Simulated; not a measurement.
# Phonon branches of Cs

Cs in the cubic space group Im3̄m, with a = 6.010 Å. The phonons were computed with PBEsol by linear response on a 4 × 4 × 4 mesh of wavevectors (a plane-wave cutoff of 420 eV and 12 × 12 × 12 k-points), at the computed lattice constants.

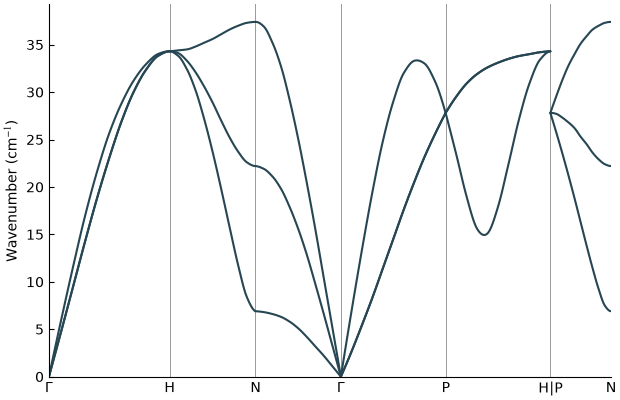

One atom in the primitive cell leaves just the three acoustic branches. The top of the dispersion is 37.4 cm⁻¹, reached at N. Along Γ–P, for example, the two lowest branches coincide: they are the transverse acoustic pair, which reaches 27.8 cm⁻¹ at P. The slopes of the acoustic branches next to Γ give speeds of sound towards H of 0.8 km/s for the two transverse waves and 1.1 km/s for the longitudinal one.

```
point  frequencies (cm⁻¹)
    Γ            0.0 (3×)
    H           34.3 (3×)
    N     6.9, 22.2, 37.4
    P           27.8 (3×)
```

Measured cost: 2.2 min on 4 threads of Intel Xeon Platinum 8488C (Sapphire Rapids), shared host (DFPT phonons, PBEsol, Cs, 1 atom, k-mesh 12×12×12, cutoff 420 eV, q-mesh 4×4×4).
